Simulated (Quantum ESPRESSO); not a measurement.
**W: workfunction calculation (part 1 of 2)**

The run: workfunction calculation of W (slab, 7 atoms in the cell). Method and program: Kohn-Sham DFT of a periodic cell, PBE, PseudoDojo 0.4.1 SR PBE standard, no spin polarisation (Quantum ESPRESSO 7.5).

The structure derives from an entry of the Crystallography Open Database.

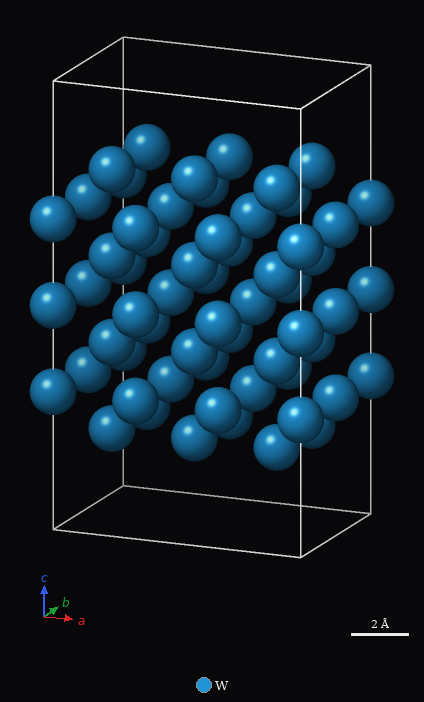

Fig. 1: The input geometry (spheres-only view of the 3 × 2 repeat of the cell, with the vacuum cut short, seen slightly off an axis).

## Summary

```csv
quantity,value
outcome,converged
electrons treated,98
free energy,−14442.9799 eV
"work function, top face",4.26 eV
"work function, bottom face",4.26 eV
Fermi energy of the self-consistent step,7.643 eV
gap on the k-point mesh,none (metallic)
work function (upper face),4.26 eV
largest force (length of the vector),1.942 eV/Å
hardware,"1 thread of Arm Neoverse V1, 24 GiB of memory available, shared host"
wall time,11 min
peak memory,0.53 GiB
```

## Remarks

Notes on the run: negative rho. Spin–orbit coupling is left out, which matters for W.

## The input
```
&CONTROL
  calculation = 'scf'
  prefix = 'pwscf'
  outdir = './tmp'
  pseudo_dir = './pseudo'
  tprnfor = .true.
  disk_io = 'low'
/
&SYSTEM
  ibrav = 0
  celldm(1) = 8
  nat = 7
  ntyp = 1
  ecutwfc = 74
  nbnd = 63
  occupations = 'smearing'
  smearing = 'fd'
  degauss = 0.00367493
/
&ELECTRONS
  conv_thr = 7d-09
  electron_maxstep = 150
  mixing_beta = 0.3
  mixing_mode = 'local-TF'
/
ATOMIC_SPECIES
W    183.8400 W.upf
CELL_PARAMETERS alat
  0.7546148847162   0.0000000000000   0.0000000000000
  0.0000000000000   0.7546148847162   0.0000000000000
  0.0000000000000   0.0000000000000   5.8070811378219
ATOMIC_POSITIONS crystal
W      0.5000000000    0.5000000000    0.3050789544
W      0.0000000000    0.0000000000    0.3700526363
W      0.5000000000    0.5000000000    0.4350263181
W      0.0000000000    0.0000000000    0.5000000000
W      0.5000000000    0.5000000000    0.5649736819
W      0.0000000000    0.0000000000    0.6299473637
W      0.5000000000    0.5000000000    0.6949210456
K_POINTS automatic
8 8 1 0 0 0
```

## File pp_density.in
```
&INPUTPP
  prefix = 'pwscf'
  outdir = './tmp'
  filplot = 'density.dat'
  plot_num = 0
/
&PLOT
  nfile = 1
  filepp(1) = 'density.dat'
  iflag = 3
  output_format = 6
  fileout = 'density.cube'
/
```

## File pp_potential.in
```
&INPUTPP
  prefix = 'pwscf'
  outdir = './tmp'
  filplot = 'potential.dat'
  plot_num = 11
/
&PLOT
  nfile = 1
  filepp(1) = 'potential.dat'
  iflag = 3
  output_format = 6
  fileout = 'potential.cube'
/
```

## File pp_elf.in
```
&INPUTPP
  prefix = 'pwscf'
  outdir = './tmp'
  filplot = 'elf.dat'
  plot_num = 8
/
&PLOT
  nfile = 1
  filepp(1) = 'elf.dat'
  iflag = 3
  output_format = 6
  fileout = 'elf.cube'
/
```

Command:
```bash
OMP_NUM_THREADS=1 pw.x -in pw.in > pw.out
OMP_NUM_THREADS=1 pp.x -in pp_density.in > pp_density.out
OMP_NUM_THREADS=1 pp.x -in pp_potential.in > pp_potential.out
OMP_NUM_THREADS=1 pp.x -in pp_elf.in > pp_elf.out
```

## Output
```
This program is part of the open-source Quantum ESPRESSO suite
     for quantum simulation of materials; please cite
         "P. Giannozzi et al., J. Phys.:Condens. Matter 21 395502 (2009);
         "P. Giannozzi et al., J. Phys.:Condens. Matter 29 465901 (2017);
         "P. Giannozzi et al., J. Chem. Phys. 152 154105 (2020);
          URL
     in publications or presentations arising from this work. More details at

     Message from routine setup:
     using ibrav=0 with symmetry is DISCOURAGED, use correct ibrav instead

     G-vector sticks info
     --------------------
     sticks:   dense  smooth     PW     G-vecs:    dense   smooth      PW
     Sum         861     861    249               145827   145827   23179

     Using Slab Decomposition

     bravais-lattice index     =            0
     lattice parameter (alat)  =       8.0000  a.u.
     unit-cell volume          =    1693.0843 (a.u.)^3
     number of atoms/cell      =            7
     number of atomic types    =            1
     number of electrons       =        98.00
     number of Kohn-Sham states=           63
     kinetic-energy cutoff     =      74.0000  Ry
     charge density cutoff     =     296.0000  Ry
     scf convergence threshold =      7.0E-09
     mixing beta               =       0.3000
     number of iterations used =            8  local-TF  mixing
     Exchange-correlation= PBE
                           (   1   4   3   4   0   0   0)

     celldm(1)=   8.000000  celldm(2)=   0.000000  celldm(3)=   0.000000
     celldm(4)=   0.000000  celldm(5)=   0.000000  celldm(6)=   0.000000

     crystal axes: (cart. coord. in units of alat)
               a(1) = (   0.754615   0.000000   0.000000 )
               a(2) = (   0.000000   0.754615   0.000000 )
               a(3) = (   0.000000   0.000000   5.807081 )

     reciprocal axes: (cart. coord. in units 2 pi/alat)
               b(1) = (  1.325179  0.000000  0.000000 )
               b(2) = (  0.000000  1.325179  0.000000 )
               b(3) = (  0.000000  0.000000  0.172204 )

     PseudoPot. # 1 for W  read from file:
     W.upf
     Pseudo is Norm-conserving + core correction, Zval = 14.0
     Generated using ONCVPSP code by D. R. Hamann
     Using radial grid of 1396 points,  8 beta functions with:
                l(1) =   0
                l(2) =   0
                l(3) =   1
                l(4) =   1
                l(5) =   2
                l(6) =   2
                l(7) =   3
                l(8) =   3

     atomic species   valence    mass     pseudopotential
     W                14.00   183.84000     W ( 1.00)

     16 Sym. Ops., with inversion, found

   Cartesian axes

     site n.     atom                  positions (alat units)
         1        W      tau(   1) = (   0.3773074   0.3773074   1.7716182  )
         2        W      tau(   2) = (   0.0000000   0.0000000   2.1489257  )
         3        W      tau(   3) = (   0.3773074   0.3773074   2.5262331  )
         4        W      tau(   4) = (   0.0000000   0.0000000   2.9035406  )
         5        W      tau(   5) = (   0.3773074   0.3773074   3.2808480  )
         6        W      tau(   6) = (   0.0000000   0.0000000   3.6581555  )
         7        W      tau(   7) = (   0.3773074   0.3773074   4.0354629  )

     number of k points=    15  Fermi-Dirac smearing, width (Ry)=  0.0037
                       cart. coord. in units 2pi/alat
        k(    1) = (   0.0000000   0.0000000   0.0000000), wk =   0.0312500
        k(    2) = (   0.0000000   0.1656474   0.0000000), wk =   0.1250000
        k(    3) = (   0.0000000   0.3312948   0.0000000), wk =   0.1250000
        k(    4) = (   0.0000000   0.4969422   0.0000000), wk =   0.1250000
        k(    5) = (   0.0000000  -0.6625896   0.0000000), wk =   0.0625000
        k(    6) = (   0.1656474   0.1656474   0.0000000), wk =   0.1250000
        k(    7) = (   0.1656474   0.3312948   0.0000000), wk =   0.2500000
        k(    8) = (   0.1656474   0.4969422   0.0000000), wk =   0.2500000
        k(    9) = (   0.1656474  -0.6625896   0.0000000), wk =   0.1250000
        k(   10) = (   0.3312948   0.3312948   0.0000000), wk =   0.1250000
        k(   11) = (   0.3312948   0.4969422   0.0000000), wk =   0.2500000
        k(   12) = (   0.3312948  -0.6625896   0.0000000), wk =   0.1250000
        k(   13) = (   0.4969422   0.4969422   0.0000000), wk =   0.1250000
        k(   14) = (   0.4969422  -0.6625896   0.0000000), wk =   0.1250000
        k(   15) = (  -0.6625896  -0.6625896   0.0000000), wk =   0.0312500

     Dense  grid:   145827 G-vectors     FFT dimensions: (  36,  36, 256)

     Initial potential from superposition of free atoms

     starting charge      97.9964, renormalised to      98.0000

     negative rho (up, down):  3.385E-05 0.000E+00
     Starting wfcs are   70 randomized atomic wfcs

     Self-consistent Calculation

     iteration #  1     ecut=    74.00 Ry     beta= 0.30
     Davidson diagonalization with overlap
     ethr =  1.00E-02,  avg # of iterations =  2.7

     total energy              =   -1061.61510256 Ry
     estimated scf accuracy    <       4.09635382 Ry

     iteration #  2     ecut=    74.00 Ry     beta= 0.30
     Davidson diagonalization with overlap
     ethr =  4.18E-03,  avg # of iterations =  1.1

     total energy              =   -1061.53887909 Ry
     estimated scf accuracy    <       1.37048972 Ry

     iteration #  3     ecut=    74.00 Ry     beta= 0.30
     Davidson diagonalization with overlap
     ethr =  1.40E-03,  avg # of iterations =  1.7

     total energy              =   -1061.51234876 Ry
     estimated scf accuracy    <       0.26505679 Ry

     iteration #  4     ecut=    74.00 Ry     beta= 0.30
     Davidson diagonalization with overlap
     ethr =  2.70E-04,  avg # of iterations =  5.3

     total energy              =   -1061.53606762 Ry
     estimated scf accuracy    <       0.04291118 Ry

     iteration #  5     ecut=    74.00 Ry     beta= 0.30
     Davidson diagonalization with overlap
     ethr =  4.38E-05,  avg # of iterations =  4.7

     total energy              =   -1061.54218643 Ry
     estimated scf accuracy    <       0.08589255 Ry

     iteration #  6     ecut=    74.00 Ry     beta= 0.30
     Davidson diagonalization with overlap
     ethr =  4.38E-05,  avg # of iterations =  1.1

     total energy              =   -1061.54240398 Ry
     estimated scf accuracy    <       0.04166424 Ry

     iteration #  7     ecut=    74.00 Ry     beta= 0.30
     Davidson diagonalization with overlap
     ethr =  4.25E-05,  avg # of iterations =  1.5

     total energy              =   -1061.54197575 Ry
     estimated scf accuracy    <       0.02435830 Ry

     iteration #  8     ecut=    74.00 Ry     beta= 0.30
     Davidson diagonalization with overlap
     ethr =  2.49E-05,  avg # of iterations =  1.2

     total energy              =   -1061.53930123 Ry
     estimated scf accuracy    <       0.02726898 Ry

     iteration #  9     ecut=    74.00 Ry     beta= 0.30
     Davidson diagonalization with overlap
     ethr =  2.49E-05,  avg # of iterations =  1.5

     total energy              =   -1061.53829482 Ry
     estimated scf accuracy    <       0.01174475 Ry

     iteration # 10     ecut=    74.00 Ry     beta= 0.30
     Davidson diagonalization with overlap
     ethr =  1.20E-05,  avg # of iterations =  4.1

     negative rho (up, down):  8.837E-04 0.000E+00

     total energy              =   -1061.53873966 Ry
     estimated scf accuracy    <       0.00286217 Ry

     iteration # 11     ecut=    74.00 Ry     beta= 0.30
     Davidson diagonalization with overlap
     ethr =  2.92E-06,  avg # of iterations =  5.2

     negative rho (up, down):  2.589E-04 0.000E+00

     total energy              =   -1061.53932408 Ry
     estimated scf accuracy    <       0.00064354 Ry

     iteration # 12     ecut=    74.00 Ry     beta= 0.30
     Davidson diagonalization with overlap
     ethr =  6.57E-07,  avg # of iterations =  3.9

     negative rho (up, down):  1.645E-03 0.000E+00

     total energy              =   -1061.53935342 Ry
     estimated scf accuracy    <       0.00030609 Ry

     iteration # 13     ecut=    74.00 Ry     beta= 0.30
     Davidson diagonalization with overlap
     ethr =  3.12E-07,  avg # of iterations =  3.0

     negative rho (up, down):  6.419E-04 0.000E+00

     total energy              =   -1061.53941831 Ry
     estimated scf accuracy    <       0.00005551 Ry

     iteration # 14     ecut=    74.00 Ry     beta= 0.30
     Davidson diagonalization with overlap
     ethr =  5.66E-08,  avg # of iterations =  4.8

     negative rho (up, down):  4.080E-04 0.000E+00

     total energy              =   -1061.53942248 Ry
     estimated scf accuracy    <       0.00004974 Ry

     iteration # 15     ecut=    74.00 Ry     beta= 0.30
     Davidson diagonalization with overlap
     ethr =  5.08E-08,  avg # of iterations =  4.3

     negative rho (up, down):  1.827E-04 0.000E+00

     total energy              =   -1061.53943153 Ry
     estimated scf accuracy    <       0.00000886 Ry

     iteration # 16     ecut=    74.00 Ry     beta= 0.30
     Davidson diagonalization with overlap
     ethr =  9.04E-09,  avg # of iterations =  3.0

     negative rho (up, down):  9.350E-07 0.000E+00

     total energy              =   -1061.53943960 Ry
     estimated scf accuracy    <       0.00000238 Ry

     iteration # 17     ecut=    74.00 Ry     beta= 0.30
     Davidson diagonalization with overlap
     ethr =  2.43E-09,  avg # of iterations =  4.0

     negative rho (up, down):  1.834E-05 0.000E+00

     total energy              =   -1061.53944027 Ry
     estimated scf accuracy    <       0.00000012 Ry

     iteration # 18     ecut=    74.00 Ry     beta= 0.30
     Davidson diagonalization with overlap
     ethr =  1.24E-10,  avg # of iterations =  5.1

     negative rho (up, down):  8.602E-06 0.000E+00

     total energy              =   -1061.53944032 Ry
     estimated scf accuracy    <       0.00000002 Ry

     iteration # 19     ecut=    74.00 Ry     beta= 0.30
     Davidson diagonalization with overlap
     ethr =  1.69E-11,  avg # of iterations =  3.7

     negative rho (up, down):  2.129E-06 0.000E+00

     total energy              =   -1061.53944033 Ry
     estimated scf accuracy    <          8.2E-09 Ry

     iteration # 20     ecut=    74.00 Ry     beta= 0.30
     Davidson diagonalization with overlap
     ethr =  8.38E-12,  avg # of iterations =  3.1

     End of self-consistent calculation

          k = 0.0000 0.0000 0.0000 ( 18299 PWs)   bands (ev):

   -66.4698 -66.4418 -66.3553 -66.3520 -66.2564 -66.2335 -66.2256 -30.8845
   -30.8446 -30.8446 -30.8417 -30.7634 -30.7277 -30.7277 -30.7099 -30.5333
   -30.5333 -30.4544 -30.4274 -30.4274 -30.2342 -30.2262 -30.2262 -30.1147
   -30.1147 -30.0980 -30.0614 -30.0614  -1.3091  -0.1965   1.3250   2.3899
     2.4977   2.7244   3.0653   3.3618   3.6616   4.1260   5.3771   6.5702
     6.5702   6.6863   6.6863   6.7911   6.8683   7.0762   7.0762   7.3927
     7.4023   7.4526   7.6959   7.6959   8.3267   8.3455   8.7589   8.7589
     9.3789   9.5070  10.1972  10.2424  10.2424  10.6033  10.7491

          k = 0.0000 0.1656 0.0000 ( 18233 PWs)   bands (ev):

   -66.4634 -66.4379 -66.3517 -66.3492 -66.2574 -66.2369 -66.2303 -30.9343
   -30.9303 -30.8434 -30.8174 -30.8152 -30.7214 -30.7051 -30.6259 -30.6200
   -30.5190 -30.4954 -30.4241 -30.3399 -30.3012 -30.2356 -30.1833 -30.1378
   -30.1337 -30.0909 -30.0879 -30.0622  -0.9620   0.0945   1.5136   2.6007
     2.7433   2.7859   3.2403   3.6023   3.6723   4.3552   5.3358   6.1003
     6.1056   6.1495   6.4253   6.6524   6.7254   7.0357   7.0964   7.4585
     7.6199   7.6299   7.6317   8.3129   8.3784   8.5045   8.7467   8.9226
     9.3606   9.6045   9.6740  10.0300  10.0487  10.5545  10.7314

          k = 0.0000 0.3313 0.0000 ( 18157 PWs)   bands (ev):

   -66.4466 -66.4284 -66.3421 -66.3412 -66.2604 -66.2465 -66.2433 -31.0495
   -31.0391 -30.9380 -30.8588 -30.7326 -30.7317 -30.6731 -30.6432 -30.6002
   -30.5385 -30.4792 -30.4155 -30.3292 -30.3033 -30.2647 -30.2059 -30.1875
   -30.1622 -30.1349 -30.0798 -30.0573  -0.0006   0.8420   1.8512   2.6575
     3.0127   3.3960   3.4953   3.5021   4.3734   5.3423   5.3500   5.3701
     5.9406   6.0219   6.1391   6.1777   6.2414   6.7995   6.8737   7.1818
     7.3411   8.2217   8.2511   8.4314   8.4825   8.5861   8.7364   8.7460
     9.1892   9.4000   9.4640   9.8353  10.2202  10.3571  10.4575

          k = 0.0000 0.4969 0.0000 ( 18204 PWs)   bands (ev):

   -66.4276 -66.4188 -66.3303 -66.3302 -66.2649 -66.2591 -66.2591 -31.1417
   -31.1343 -30.9811 -30.9740 -30.7605 -30.7089 -30.6213 -30.6149 -30.5618
   -30.5435 -30.4237 -30.4028 -30.3508 -30.3187 -30.3125 -30.2650 -30.2624
   -30.1645 -30.1445 -30.0732 -30.0584   1.3185   1.6316   1.9502   2.4162
     3.0152   3.6119   3.6545   4.1822   4.8145   4.8212   5.2389   5.5997
     5.6514   6.1603   6.2610   6.5188   6.6826   6.8783   6.9350   7.0796
     7.4468   7.8367   7.9445   8.1406   8.4876   8.7278   8.8409   9.1651
     9.3620   9.5532   9.6689  10.0314  10.5108  10.7714  10.9349
```
